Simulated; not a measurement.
# Which magnetic order has the lowest energy in CdCr₂S₄?

CdCr₂S₄ (space group Fd3̄m, No. 227), with a = 10.217 Å. Several collinear patterns were run to self-consistency, and a Heisenberg model was made from the exchange couplings of one of them. Level: PBE+U, with U = 3.5 eV on Cr d.

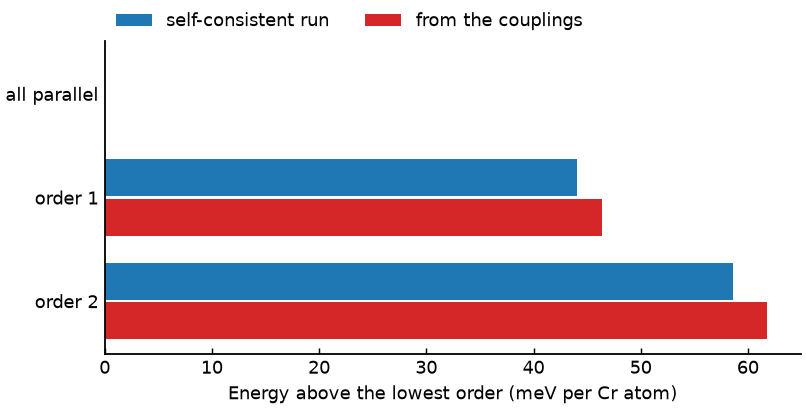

The table tells how many Cr neighbours at a given distance are antiparallel, on average over the atoms, for the strongest couplings that tell these orders apart (J in meV). Turning one neighbour from parallel to antiparallel adds 2J to the energy per atom.

| order | of 6 at 3.61 Å (J = 7.60) | of 12 at 8.08 Å (J = 0.06) | self-consistent (meV) | from couplings (meV) |
| --- | --- | --- | --- | --- |
| all parallel | 0 | 0 | 0.00 | 0.00 |
| order 1 | 3 | 6 | 44.0 | 46.4 |
| order 2 | 4 | 8 | 58.6 | 61.8 |

Of the three collinear orders, the one with all moments parallel is lowest. Order 2 costs the most, 58.6 meV. Other patterns weren't tried. The couplings were taken from small rotations of the moments in the lowest state alone, yet they place the other orders to within 3.20 meV. The measured Curie temperature is about 85 K (arXiv:0907.5087).

Unless a measurement is named, the values are calculated.

Wall times of the underlying runs (PBE+U, spin-polarised, Cr2CdS4, 14 atoms, k-mesh 6×6×6, cutoff 420 eV), all on 8 threads of Arm Neoverse V2, shared host:

| run | runs | wall time |
| --- | --- | --- |
| SCF | 3 | 10 to 43 s each |
| SCF, exchange couplings and bands, from a saved state | 1 | 11 min |

Each time is that of one step. Some steps read the files of earlier runs, which need not all be listed here.
